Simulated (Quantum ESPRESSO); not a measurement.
# TlCl (Pm-3m): a volume series of phonon spectra

Aim: how the vibrations of TlCl shift with volume, and the expansion that follows.

Main program and level: Quantum ESPRESSO 7.5; DFT PBE+D3(BJ), scalar-relativistic, plane waves, GBRV ultrasoft pseudopotentials.

The database entry behind the starting cell differs from later determinations by our own check (0.1 to 0.3 % short, probably kX units), so it need not match the best structure at ambient conditions.

### 1. Starting point

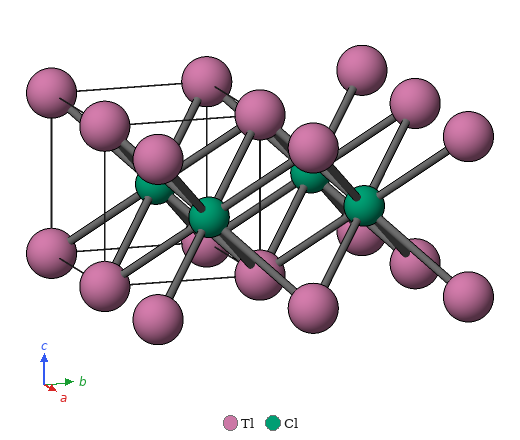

The cell as given, slightly off an axis (thallium pink, chlorine teal). 2×2×1 cells are drawn. Some periodic images of atoms are drawn too.

### 2. A first coarse run

Before spending time, one coarse run tells the gap and the pressure of the starting cell.

File probe.in:

```
&CONTROL
  calculation = 'scf'
  prefix      = 'x'
  outdir      = './tmp'
  pseudo_dir  = './pseudo'
  tprnfor     = .true.
  tstress     = .true.
  verbosity   = 'high'
/
&SYSTEM
  ibrav           = 0
  nat             = 2
  ntyp            = 2
  ecutwfc         = 40.0
  ecutrho         = 240.0
  occupations     = 'smearing'
  smearing        = 'gaussian'
  degauss         = 0.01
  vdw_corr        = 'grimme-d3'
  dftd3_version   = 4
  dftd3_threebody = .false.
/
&ELECTRONS
  conv_thr         = 1.0d-07
  mixing_beta      = 0.7
  electron_maxstep = 100
/
ATOMIC_SPECIES
 Tl    204.3800  Tl.upf
 Cl     35.4500  Cl.upf
CELL_PARAMETERS angstrom
     3.834000000    0.000000000    0.000000000
     0.000000000    3.834000000    0.000000000
     0.000000000    0.000000000    3.834000000
ATOMIC_POSITIONS crystal
 Tl     0.000000000   0.000000000   0.000000000
 Cl     0.500000000   0.500000000   0.500000000
K_POINTS automatic
 6 6 6 0 0 0
```

Command:

```console
OMP_NUM_THREADS=1 mpirun -n 8 pw.x -nk 8 -in probe.in > probe.out
```

What it wrote:

```text
Program PWSCF v.7.5

     This program is part of the open-source Quantum ESPRESSO suite
     for quantum simulation of materials; please cite
         "P. Giannozzi et al., J. Phys.:Condens. Matter 21 395502 (2009);
         "P. Giannozzi et al., J. Phys.:Condens. Matter 29 465901 (2017);
         "P. Giannozzi et al., J. Chem. Phys. 152 154105 (2020);
     in publications or presentations arising from this work. More details at

     Message from routine setup:
     using ibrav=0 with symmetry is DISCOURAGED, use correct ibrav instead

     G-vector sticks info
     --------------------
     sticks:   dense  smooth     PW     G-vecs:    dense   smooth      PW
     Sum         997     673    213                23847    13037    2301

     Using Slab Decomposition

     bravais-lattice index     =            0
     lattice parameter (alat)  =       7.2452  a.u.
     unit-cell volume          =     380.3233 (a.u.)^3
     number of atoms/cell      =            2
     number of atomic types    =            2
     number of electrons       =        20.00
     number of Kohn-Sham states=           14
     kinetic-energy cutoff     =      40.0000  Ry
     charge density cutoff     =     240.0000  Ry
     scf convergence threshold =      1.0E-07
     mixing beta               =       0.7000
     number of iterations used =            8  plain     mixing
     Exchange-correlation=  SLA  PW   PBX  PBC
                           (   1   4   3   4   0   0   0)

     celldm(1)=   7.245210  celldm(2)=   0.000000  celldm(3)=   0.000000
     celldm(4)=   0.000000  celldm(5)=   0.000000  celldm(6)=   0.000000

     crystal axes: (cart. coord. in units of alat)
               a(1) = (   1.000000   0.000000   0.000000 )
               a(2) = (   0.000000   1.000000   0.000000 )
               a(3) = (   0.000000   0.000000   1.000000 )

     reciprocal axes: (cart. coord. in units 2 pi/alat)
               b(1) = (  1.000000  0.000000  0.000000 )
               b(2) = (  0.000000  1.000000  0.000000 )
               b(3) = (  0.000000  0.000000  1.000000 )

     PseudoPot. # 1 for Tl read from file:
     ./pseudo/Tl.upf
     Pseudo is Ultrasoft + core correction, Zval = 13.0
     Using radial grid of  899 points,  6 beta functions with:
                l(1) =   0
                l(2) =   0
                l(3) =   1
                l(4) =   1
                l(5) =   2
                l(6) =   2
     Q(r) pseudized with  6 coefficients,  rinner =    1.100   1.100   1.100
                                                       1.100   1.100

     PseudoPot. # 2 for Cl read from file:
     ./pseudo/Cl.upf
     Pseudo is Ultrasoft + core correction, Zval =  7.0
     Using radial grid of  909 points,  6 beta functions with:
                l(1) =   0
                l(2) =   0
                l(3) =   1
                l(4) =   1
                l(5) =   2
                l(6) =   2
     Q(r) pseudized with  8 coefficients,  rinner =    1.300   1.300   1.300
                                                       1.300   1.300

     atomic species   valence    mass     pseudopotential
     Tl               13.00   204.38000     Tl( 1.00)
     Cl                7.00    35.45000     Cl( 1.00)

     48 Sym. Ops., with inversion, found

                                    s                        frac. trans.

      isym =  1     identity

 cryst.   s( 1) = (     1          0          0      )
                  (     0          1          0      )
                  (     0          0          1      )

 cart.    s( 1) = (  1.0000000  0.0000000  0.0000000 )
                  (  0.0000000  1.0000000  0.0000000 )
                  (  0.0000000  0.0000000  1.0000000 )

      isym =  2     180 deg rotation - cart. axis [0,0,1]

 cryst.   s( 2) = (    -1          0          0      )
                  (     0         -1          0      )
                  (     0          0          1      )

 cart.    s( 2) = ( -1.0000000  0.0000000  0.0000000 )
                  (  0.0000000 -1.0000000  0.0000000 )
                  (  0.0000000  0.0000000  1.0000000 )

      isym =  3     180 deg rotation - cart. axis [0,1,0]

 cryst.   s( 3) = (    -1          0          0      )
                  (     0          1          0      )
                  (     0          0         -1      )

 cart.    s( 3) = ( -1.0000000  0.0000000  0.0000000 )
                  (  0.0000000  1.0000000  0.0000000 )
                  (  0.0000000  0.0000000 -1.0000000 )

      isym =  4     180 deg rotation - cart. axis [1,0,0]

 cryst.   s( 4) = (     1          0          0      )
                  (     0         -1          0      )
                  (     0          0         -1      )

 cart.    s( 4) = (  1.0000000  0.0000000  0.0000000 )
                  (  0.0000000 -1.0000000  0.0000000 )
                  (  0.0000000  0.0000000 -1.0000000 )

      isym =  5     180 deg rotation - cart. axis [1,1,0]

 cryst.   s( 5) = (     0          1          0      )
[...]
cart.    s( 5) = (  0.0000000  1.0000000  0.0000000 )
[...]
isym =  6     180 deg rotation - cart. axis [1,-1,0]

 cryst.   s( 6) = (     0         -1          0      )
[...]
cart.    s( 6) = (  0.0000000 -1.0000000  0.0000000 )
[...]
isym =  7      90 deg rotation - cart. axis [0,0,-1]

 cryst.   s( 7) = (     0         -1          0      )
[...]
cart.    s( 7) = (  0.0000000  1.0000000  0.0000000 )
[...]
isym =  8      90 deg rotation - cart. axis [0,0,1]

 cryst.   s( 8) = (     0          1          0      )
[...]
cart.    s( 8) = (  0.0000000 -1.0000000  0.0000000 )
[...]
isym =  9     180 deg rotation - cart. axis [1,0,1]

 cryst.   s( 9) = (     0          0          1      )
[...]
cart.    s( 9) = (  0.0000000  0.0000000  1.0000000 )
[...]
isym = 10     180 deg rotation - cart. axis [-1,0,1]

 cryst.   s(10) = (     0          0         -1      )
[...]
cart.    s(10) = (  0.0000000  0.0000000 -1.0000000 )
[...]
isym = 11      90 deg rotation - cart. axis [0,1,0]

 cryst.   s(11) = (     0          0         -1      )
[...]
cart.    s(11) = (  0.0000000  0.0000000  1.0000000 )
[...]
isym = 12      90 deg rotation - cart. axis [0,-1,0]

 cryst.   s(12) = (     0          0          1      )
[...]
1.0000   1.0000   0.0000   0.0000   0.0000   0.0000

          k = 0.0000 0.3333 0.3333 (  1614 PWs)   bands (ev):

    -8.1046  -4.4822  -4.3606  -4.3591  -4.3547  -4.3304   0.7438   2.7390
     4.2826   4.3785   9.3666  10.5938  12.8925  14.7512

     occupation numbers
     1.0000   1.0000   1.0000   1.0000   1.0000   1.0000   1.0000   1.0000
     1.0000   1.0000   0.0000   0.0000   0.0000   0.0000

          k = 0.0000 0.3333-0.5000 (  1622 PWs)   bands (ev):

[...]
occupation numbers
[...]
k = 0.0000-0.5000-0.5000 (  1628 PWs)   bands (ev):

[...]
occupation numbers
[...]
k = 0.1667 0.1667 0.1667 (  1629 PWs)   bands (ev):

[...]
occupation numbers
[...]
k = 0.1667 0.1667 0.3333 (  1636 PWs)   bands (ev):

[...]
occupation numbers
[...]
k = 0.1667 0.1667-0.5000 (  1622 PWs)   bands (ev):

[...]
occupation numbers
[...]
k = 0.1667 0.3333 0.3333 (  1619 PWs)   bands (ev):

[...]
occupation numbers
[...]
k = 0.1667 0.3333-0.5000 (  1626 PWs)   bands (ev):

[...]
occupation numbers
[...]
k = 0.1667-0.5000-0.5000 (  1616 PWs)   bands (ev):

[...]
occupation numbers
[...]
k = 0.3333 0.3333 0.3333 (  1628 PWs)   bands (ev):

    -7.9838  -4.4400  -4.4400  -4.3657  -4.3234  -4.3234   1.4997   3.3249
[...]
occupation numbers
     1.0000   1.0000   1.0000   1.0000   1.0000   1.0000   1.0000   1.0000
[...]
k = 0.3333 0.3333-0.5000 (  1626 PWs)   bands (ev):

    -7.9418  -4.4669  -4.4365  -4.3985  -4.3216  -4.2715   1.9221   3.1363
[...]
occupation numbers
     1.0000   1.0000   1.0000   1.0000   1.0000   1.0000   1.0000   1.0000
     1.0000   1.0000   0.0000   0.0000   0.0000   0.0000

          k = 0.3333-0.5000-0.5000 (  1620 PWs)   bands (ev):

    -7.8977  -4.4629  -4.4629  -4.4501  -4.2961  -4.2421   2.7999   3.0763
     3.0763   3.5805   8.4893   8.4893   9.0408  16.6532

     occupation numbers
     1.0000   1.0000   1.0000   1.0000   1.0000   1.0000   1.0000   1.0000
     1.0000   1.0000   0.0000   0.0000   0.0000   0.0000

          k =-0.5000-0.5000-0.5000 (  1640 PWs)   bands (ev):

    -7.8469  -4.4931  -4.4931  -4.4931  -4.2413  -4.2413   3.2158   3.3685
     3.3685   3.3685   7.9204   7.9204   7.9204  18.2367

     occupation numbers
     1.0000   1.0000   1.0000   1.0000   1.0000   1.0000   1.0000   1.0000
     1.0000   1.0000   0.0000   0.0000   0.0000   0.0000

     the Fermi energy is     6.7539 ev

!    total energy              =    -178.43616417 Ry
     estimated scf accuracy    <          4.4E-09 Ry
     smearing contrib. (-TS)   =      -0.00000000 Ry
     internal energy E=F+TS    =    -178.43616417 Ry

     The total energy is F=E-TS. E is the sum of the following terms:
     one-electron contribution =     -29.56320586 Ry
     hartree contribution      =      28.19434295 Ry
     xc contribution           =     -71.51413170 Ry
     ewald contribution        =    -105.51567191 Ry
     DFT-D3 Dispersion         =      -0.03749765 Ry

     convergence has been achieved in   7 iterations

     negative rho (up, down):  6.772E-02 0.000E+00

     Forces acting on atoms (cartesian axes, Ry/au):

     atom    1 type  1   force =     0.00000000    0.00000000    0.00000000
     atom    2 type  2   force =     0.00000000    0.00000000    0.00000000
     The non-local contrib.  to forces
     atom    1 type  1   force =     0.00000000    0.00000000    0.00000000
     atom    2 type  2   force =     0.00000000    0.00000000    0.00000000
     The ionic contribution  to forces
     atom    1 type  1   force =    -0.00000000   -0.00000000   -0.00000000
     atom    2 type  2   force =     0.00000000    0.00000000    0.00000000
     The local contribution  to forces
     atom    1 type  1   force =     0.00000000    0.00000000    0.00000000
     atom    2 type  2   force =     0.00000000    0.00000000    0.00000000
     The core correction contribution to forces
     atom    1 type  1   force =     0.00000000    0.00000000    0.00000000
     atom    2 type  2   force =     0.00000000   -0.00000000    0.00000000
     The Hubbard contrib.    to forces
     atom    1 type  1   force =     0.00000000    0.00000000    0.00000000
     atom    2 type  2   force =     0.00000000    0.00000000    0.00000000
     The SCF correction term to forces
     atom    1 type  1   force =     0.00000000   -0.00000000   -0.00000000
     atom    2 type  2   force =     0.00000000   -0.00000000   -0.00000000

     DFT-D3 dispersion contribution to forces:
     atom    1 type  1   force =    -0.00000000    0.00000000   -0.00000000
     atom    2 type  2   force =     0.00000000   -0.00000000    0.00000000

     Total force =     0.000000     Total SCF correction =     0.000000

     DFT-D3 dispersion Force =     0.000000

     Computing stress (Cartesian axis) and pressure

     negative rho (up, down):  6.772E-02 0.000E+00
          total   stress  (Ry/bohr**3)                   (kbar)     P=       -4.00
  -0.00002722   0.00000000   0.00000000           -4.00        0.00        0.00
   0.00000000  -0.00002722   0.00000000            0.00       -4.00        0.00
   0.00000000   0.00000000  -0.00002722            0.00        0.00       -4.00

     kinetic stress (kbar)   6207.96      0.00      0.00
                                0.00   6207.96      0.00
                                0.00      0.00   6207.96

     local   stress (kbar)   -202.16     -0.00      0.00
                               -0.00   -202.16     -0.00
                                0.00     -0.00   -202.16

     nonloc. stress (kbar)   8117.62      0.00      0.00
                                0.00   8117.62      0.00
                                0.00      0.00   8117.62

     hartree stress (kbar)   3635.09     -0.00     -0.00
                               -0.00   3635.09      0.00
                               -0.00      0.00   3635.09

     exc-cor stress (kbar)  16019.28     -0.00      0.00
                               -0.00  16019.28     -0.00
                                0.00     -0.00  16019.28

     corecor stress (kbar) -20169.32      0.00     -0.00
                                0.00 -20169.32      0.00
                               -0.00      0.00 -20169.32

     ewald   stress (kbar) -13604.12      0.00      0.00
                                0.00 -13604.12      0.00
                                0.00      0.00 -13604.12

     hubbard stress (kbar)      0.00      0.00      0.00
                                0.00      0.00      0.00
                                0.00      0.00      0.00

     DFT-D   stress (kbar)     -8.35      0.00      0.00
[...]
XDM     stress (kbar)      0.00      0.00      0.00
[...]
dft-nl  stress (kbar)      0.00      0.00      0.00
                                0.00      0.00      0.00
                                0.00      0.00      0.00

     TS-vdW  stress (kbar)      0.00      0.00      0.00
                                0.00      0.00      0.00
                                0.00      0.00      0.00

     MDB     stress (kbar)      0.00      0.00      0.00
                                0.00      0.00      0.00
                                0.00      0.00      0.00

     3D-RISM stress (kbar)      0.00      0.00      0.00
                                0.00      0.00      0.00
                                0.00      0.00      0.00

     Writing all to output data dir ./tmp/x.save/ :
     XML data file, charge density, pseudopotentials, collected wavefunctions

   JOB DONE.
```

Wall time 7.7 s (8 MPI ranks of AMD EPYC (Zen 3), shared host); 50 s of CPU time.

Numbers from this step:

* volume per atom: 28.18 Å³
* pressure: -0.4000 GPa
* gap on the k-mesh: 2.083 eV

The start is under -0.40 GPa at this level and looks like an insulator or semiconductor on this mesh.

(Part 1 of 8 ends here.)

[Logs are printed without paths, hosts, clocks, repeated set-up lines and the standing remarks that a program may print on its own settings, such as how far it seeks lower states.]

[Hosts, paths, dates, database ids (printed as entryN), source tags and the programs' standing remarks are cut or masked in the printed files.]

[A step with changed settings may run another functional than the one named; its input shows which.]

[Of the runs on displaced cells, only some may be shown.]
